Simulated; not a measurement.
# Single-point calculation, with input and output: Ni2Ge

The run: single-point calculation of Ni2Ge (P6₃/mmc, 6 atoms in the cell). Method and program: DFT PBEsol, scalar-relativistic, plane waves, PAW, no spin polarisation.

The structure derives from a Materials Project entry. It belongs to a series of runs on one base structure; here: the database's cell and atoms. Figures and captions count atoms from 1; the log counts them from 0 in places.

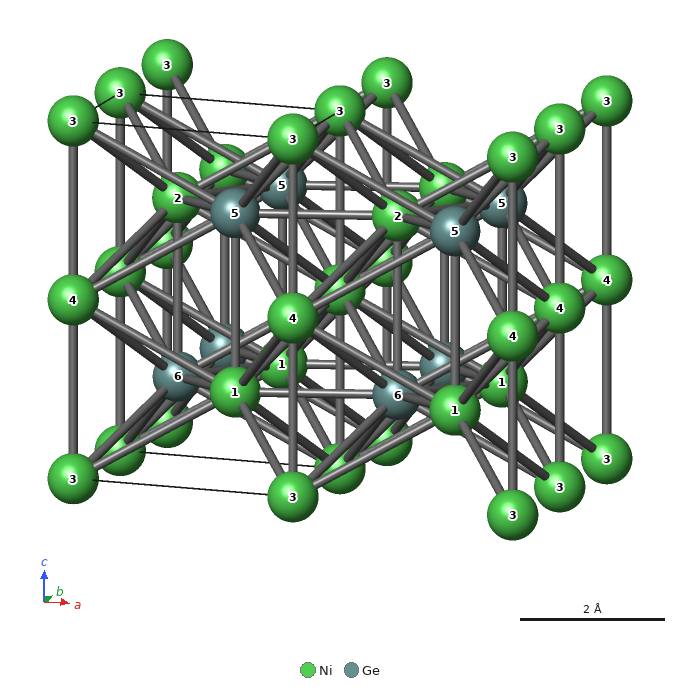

The structure (ball-and-stick view of the cell of the calculation, repeated 2 × 2 × 1, seen at an oblique angle; atoms are numbered from 1 in the order of the input). Near neighbours in the crystal (not all of them lie inside the picture): Ni has 5 Ge at 2.30 to 2.51 Å and 6 Ni at 2.62 Å; Ni has 6 Ge at 2.62 Å and 8 Ni at 2.51 to 2.62 Å; Ge has 11 Ni at 2.30 to 2.62 Å.

The input:
```yaml
crystal:
  lattice:
    - [3.9798102787, 0.0, 0.0]
    - [-1.9899051393, 3.4466168036, 0.0]
    - [0.0, 0.0, 5.02387811]
  atoms:
    - { symbol: Ni, position: [0.66666667, 0.33333333, 0.25] }
    - { symbol: Ni, position: [0.33333333, 0.66666667, 0.75] }
    - { symbol: Ni, position: [0.0, 0.0, 0.0] }
    - { symbol: Ni, position: [0.0, 0.0, 0.5] }
    - { symbol: Ge, position: [0.66666667, 0.33333333, 0.75] }
    - { symbol: Ge, position: [0.33333333, 0.66666667, 0.25] }
basis:
  ecutwfc: 420
kpoints:
  mp_grid: { grid: [12, 12, 8] }
hamiltonian:
  xc: pbesol
scf:
  occupations: { method: gaussian, width: 0.1 }
output:
  forces: true
  stress: true
  eigenvalues: true
  populations: true
```

Run as:
```bash
dft run input.yaml --threads 1 --pin off --max-ram 2560MiB --backend cpu --events-out ev --progress --plain --runs-dir out
```

Output:
```
Engine: dft, x86_64-unknown-linux-gnu
Pseudopotentials: kind: paw
Pseudopotential: Ni, paw, valence charge 18, recommended cutoff 420 eV (normal), Ni.paw
Pseudopotential: Ge, paw, valence charge 14, recommended cutoff 420 eV (normal), Ge.paw
Functional definition: PBEsol
  exchange = pbesol_x
  correlation = pbesol_c
Crystal: 6 atoms, lattice volume = 68.912 Å³
Basis set: ecut = 420 eV, 1397 PW (Γ), exchange–correlation on 54×54×72 points (8 copies of the dense FFT grid, shifted against one another)
Bands: 60, of which v1, the nominal top of the filled ones, is band 50 counted from 1 (49 counted from 0)
Symmetry: 24 space group operations
Space group: P63/mmc (ITA 194), of the structure as read, at distance tolerance 4.1e-5 Å
k-points: 95 of 1152
Non-local potential: Ni, projectors of the file, l = 0: 3, l = 1: 2, l = 2: 3, l = 3: 1
Non-local potential: Ge, projectors of the file, l = 0: 2, l = 1: 2, l = 2: 3, l = 3: 1
PAW form: soft (Blöchl's): semilocal exchange-correlation on the pseudo side does not see the compensation charge
PAW frozen core: Ni, regenerated for the run's functional, and the local potential with it (the file was generated under x = pbe(κ = 0.804, μ = 0.2195149727645171), c = pbe(β = 0.06672455060314922))
PAW frozen core: Ge, regenerated for the run's functional, and the local potential with it (the file was generated under x = pbe(κ = 0.804, μ = 0.2195149727645171), c = pbe(β = 0.06672455060314922))
PAW one-centre angular grid: Ni, 590 points (default); XC on 64 Gauss nodes
PAW one-centre angular grid: Ge, 590 points (default); XC on 64 Gauss nodes
Initial density: superposition of atomic densities (neutral atoms: chi_scale 0, normalization atom), corrected by the library's trained network
Initial wavefunctions: pseudopotential atomic-orbital guess
Functional: x = pbesol(κ = 0.804, μ = 0.12345679012345678), c = pbesol(β = 0.046)
SCF iter   1: F=—  HF=-31728.925589 eV  |F-HF|=—  |Δ(HF+E_count)|=         —  Δρ=2.26e-2  dr2=2.02e-1  ethr=1.77e-3  ⟨swp⟩=5.6  Hψ=17858  notcnv=0  defer=115
preconditioner: auto → Kerker (q_TF=auto, 2.903 Å⁻¹)  [metal: Δε(μ)=0.021 eV  Ē_g=14.426 eV  σ=0.100 eV  W_gap=0.12  n_scr=22 (ndim 8)  ℏωp=36.9 eV  f_vac=0.000  D(μ)=4.03/eV (n_scr^D=40)]
SCF iter   2: F=—  HF=-31728.897826 eV  |F-HF|=—  |Δ(HF+E_count)|=   2.78e-2  Δρ=6.32e-3  dr2=1.83e-2  ethr=2.02e-4  ⟨swp⟩=2.9  Hψ=11520  notcnv=0  defer=322
SCF iter   3: F=—  HF=-31728.895539 eV  |F-HF|=—  |Δ(HF+E_count)|=   2.29e-3  Δρ=1.69e-3  dr2=1.57e-3  ethr=1.83e-5  ⟨swp⟩=1.2  Hψ=5468  notcnv=0  defer=322
SCF iter   4: F=—  HF=-31728.895263 eV  |F-HF|=—  |Δ(HF+E_count)|=   2.76e-4  Δρ=2.77e-4  dr2=3.31e-5  ethr=1.57e-6  ⟨swp⟩=2.3  Hψ=8110  notcnv=0  defer=322
SCF iter   5: F=—  HF=-31728.895258 eV  |F-HF|=—  |Δ(HF+E_count)|=   4.72e-6  Δρ=1.82e-4  dr2=1.05e-5  ethr=3.31e-8  ⟨swp⟩=2.0  Hψ=8999  notcnv=0  defer=322
SCF iter   6: F=—  HF=-31728.895259 eV  |F-HF|=—  |Δ(HF+E_count)|=   3.30e-7  Δρ=4.54e-5  dr2=1.16e-6  ethr=1.05e-8  ⟨swp⟩=2.1  Hψ=8666  notcnv=0  defer=322
SCF iter   7: F=—  HF=-31728.895258 eV  |F-HF|=—  |Δ(HF+E_count)|=   1.15e-7  Δρ=2.42e-5  dr2=3.45e-7  ethr=1.16e-9  ⟨swp⟩=2.0  Hψ=8613  notcnv=0  defer=322
SCF iter   8: F=-31728.895258 eV  HF=-31728.895258 eV  |F-HF|=2.08e-8  |Δ(HF+E_count)|=   5.61e-8  Δρ=6.15e-6  dr2=2.43e-8  ethr=1.00e-10  ⟨swp⟩=7.6  Hψ=25366  notcnv=0
SCF 1 converged in 8 iterations: F = -31728.895258 eV  dr2 = 2.43e-8
  greatest PAW one-centre occupation: 1.001 electrons in one spin orbital (limit 2), on the Ni atom at site 1 (counted from 0), in its partial waves of l = 1
SCF converged after 8 iterations
Free energy (F): -31728.895258 eV
Harris-Foulkes:  -31728.895258 eV  (|F-HF|=2.08e-8)
Internal energy: -31728.875664 eV  (E = F + TS)
E sigma→0 (E₀):  -31728.885461 eV
Entropy (-TS):   -0.019594 eV (-3.266 meV/atom)
Fermi energy:    18.109512 eV
--- Per-component energies (eV) ---
  E_band       = -1188.977550
  E_kinetic    = 1370.396287
  E_local      = -17791.838563  (includes V_loc(G=0)·N_el)
  E_nonlocal   = 3406.599240
  E_hartree    = 7577.066518
  E_xc         = -491.803898
  E_vxc        = -572.224789  (∫ρ·V_xc dr)
  E_paw        = -10357.601417  (= ΣΔE_a)
  E_vpaw       = -2756.050069  (= ΣTr[D̂ρ^β])
  E_aug_tail   = 0.002118  (compensation charges beyond the density's cutoff)
  E_ewald      = -15444.320977
  E_core_change = 2.625028  (= ΣΔE_core)
  E_smearing   = -0.019594  (= −TS)
  E_closure    = -0.000000  (closes the sum)
  Σ components = -31728.895258   (vs F -31728.895258, Δ=0.00e0)
--- Forces (eV/Å), atoms counted from 1 ---
  atom   1  Ni    -0.00000000     0.00000000     0.00000000
  atom   2  Ni     0.00000000     0.00000000     0.00000000
  atom   3  Ni    -0.00000000     0.00000000     0.00000000
  atom   4  Ni    -0.00000000     0.00000000     0.00000000
  atom   5  Ge    -0.00000000     0.00000000     0.00000000
  atom   6  Ge     0.00000000    -0.00000000     0.00000000
  max |Σ_I F_I| component: 9.25e-18 eV/Å
--- Stress (GPa, compression-positive) ---
       -1.244530      -0.000000       0.000000
        0.000000      -1.244530       0.000000
        0.000000       0.000000      -1.041413
  P = ⅓ Tr σ = -1.1768 GPa (-11.768 kbar)
--- Band table (eV; the first three rows and the last of 95) ---
  k-point 0: bands = ["-84.9676", "-84.9670", "-84.7104", "-84.7005", "-45.5843", "-45.5843", "-45.5823", "-45.5823", "-45.4548", "-45.4518", "-45.3515", "-45.2552", "-45.2552", "-45.2483", "-45.2483", "-45.2420", "-6.7245", "-6.7150", "-6.6938", "-6.6938", "-6.6607", "-6.6607", "-6.6582", "-6.6582", "-6.6579", "-6.6579", "5.0623", "9.1553", "11.7527", "13.2281", "13.2281", "14.3358", "14.3358", "14.5677", "14.7399", "14.7399", "15.1139", "15.1139", "16.2044", "16.2044", "16.3895", "16.8556", "16.8556", "16.8854", "16.8854", "17.0179", "17.5203", "17.5203", "18.2524", "20.2291", "20.8231", "20.8231", "20.9806", "20.9806", "21.2592", "22.4155", "22.5883", "22.5883", "26.7162", "26.7162"]
  k-point 1: bands = ["-84.9676", "-84.9670", "-84.7101", "-84.7008", "-45.5842", "-45.5842", "-45.5824", "-45.5824", "-45.4547", "-45.4519", "-45.3473", "-45.2549", "-45.2549", "-45.2486", "-45.2486", "-45.2461", "-6.7236", "-6.7148", "-6.6931", "-6.6931", "-6.6649", "-6.6649", "-6.6574", "-6.6574", "-6.6552", "-6.6552", "5.1541", "8.7886", "12.0777", "13.2480", "13.2480", "14.2091", "14.2091", "14.5891", "14.8360", "14.8360", "15.1124", "15.1124", "16.2624", "16.2624", "16.3336", "16.8575", "16.8575", "16.8789", "16.8789", "17.0411", "17.4783", "17.4783", "18.3606", "20.2792", "20.8354", "20.8550", "20.8550", "21.0811", "21.0811", "22.4740", "22.4740", "22.8542", "25.8725", "25.8725"]
  k-point 2: bands = ["-84.9675", "-84.9671", "-84.7090", "-84.7019", "-45.5840", "-45.5840", "-45.5826", "-45.5826", "-45.4545", "-45.4523", "-45.3353", "-45.2580", "-45.2542", "-45.2542", "-45.2493", "-45.2493", "-6.7212", "-6.7145", "-6.6908", "-6.6908", "-6.6707", "-6.6707", "-6.6559", "-6.6559", "-6.6528", "-6.6528", "5.4273", "8.0293", "12.7268", "13.3090", "13.3090", "13.9826", "13.9826", "14.5961", "14.9741", "14.9741", "15.1116", "15.1116", "16.2199", "16.4190", "16.4190", "16.8628", "16.8628", "16.8641", "16.8641", "16.9689", "17.3574", "17.3574", "18.7401", "20.2451", "20.5194", "20.9525", "20.9525", "21.3531", "21.3531", "22.2266", "22.2266", "23.4511", "24.7243", "24.7243"]
  k-point 94: bands = ["-84.9671", "-84.9671", "-84.7056", "-84.7056", "-45.5849", "-45.5849", "-45.5837", "-45.5837", "-45.4553", "-45.4553", "-45.2954", "-45.2954", "-45.2538", "-45.2538", "-45.2481", "-45.2481", "-6.7126", "-6.7126", "-6.6799", "-6.6799", "-6.6752", "-6.6752", "-6.6605", "-6.6605", "-6.6580", "-6.6580", "8.4853", "8.4853", "11.5228", "11.5228", "12.3987", "12.3987", "14.4237", "14.4237", "15.2799", "15.2799", "15.4005", "15.4005", "15.7527", "15.7527", "16.0190", "16.0190", "16.5890", "16.5890", "16.8448", "16.8448", "16.9809", "16.9809", "17.0232", "17.0232", "17.8869", "17.8869", "23.4391", "23.4391", "24.4606", "24.4606", "25.9189", "25.9189", "26.9067", "26.9067"]
--- Löwdin populations: 6 sites ---
  site symbol       q [e]
     0     Ni     17.5558
     1     Ni     17.5558
     2     Ni     17.5335
     3     Ni     17.5335
     4     Ge     14.5534
     5     Ge     14.5534
  spilling = 0.007143 (of n_electrons = 100.000000)
```

File populations.tsv:
```
# site	symbol	l	j	q
# orbitals = lowdin
# n_electrons = 100.000000
# spilling = 0.007143
0	Ni	0_3S	-	1.988599
0	Ni	0_4S	-	0.595116
0	Ni	1_3P	-	5.993719
0	Ni	2_3D	-	8.978403
1	Ni	0_3S	-	1.988599
1	Ni	0_4S	-	0.595116
1	Ni	1_3P	-	5.993719
1	Ni	2_3D	-	8.978403
2	Ni	0_3S	-	1.993296
2	Ni	0_4S	-	0.594558
2	Ni	1_3P	-	5.997149
2	Ni	2_3D	-	8.948544
3	Ni	0_3S	-	1.993296
3	Ni	0_4S	-	0.594558
3	Ni	1_3P	-	5.997149
3	Ni	2_3D	-	8.948544
4	Ge	0_4S	-	1.460429
4	Ge	1_4P	-	3.095479
4	Ge	2_3D	-	9.997537
5	Ge	0_4S	-	1.460429
5	Ge	1_4P	-	3.095479
5	Ge	2_3D	-	9.997537
```

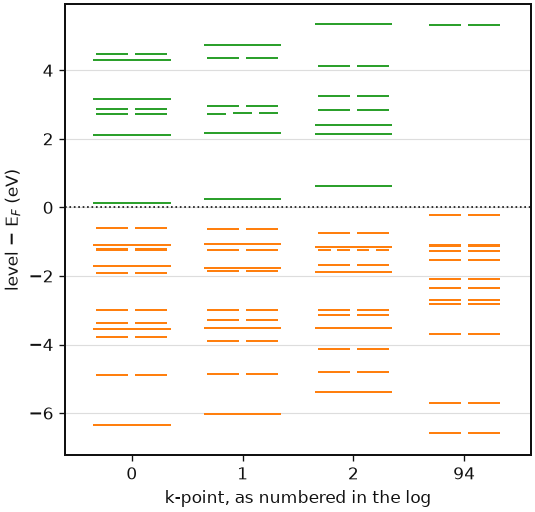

Kohn–Sham levels near the Fermi level (dotted) at the few k-points that the log prints; levels within 0.02 eV of each other stand side by side. The system is metallic on the full mesh.

Summary:

```json
{"quantity": "outcome", "value": "converged"}
{"quantity": "space group (tolerance 0.01 Å)", "value": "P6₃/mmc (194)"}
{"quantity": "electrons treated", "value": "100"}
{"quantity": "free energy", "value": "−31728.8953 eV"}
{"quantity": "Fermi energy", "value": "18.110 eV"}
{"quantity": "gap on the k-point mesh", "value": "none (metallic)"}
{"quantity": "pressure", "value": "−1.18 GPa"}
{"quantity": "largest force (length of the vector)", "value": "under 0.001 eV/Å"}
{"quantity": "hardware", "value": "1 thread of AMD EPYC (Zen 5), 32 GiB of memory available, shared host"}
{"quantity": "wall time", "value": "9.5 s"}
{"quantity": "peak memory", "value": "0.59 GiB"}
```

The run has no spin polarisation, so a magnetic state may lie lower.
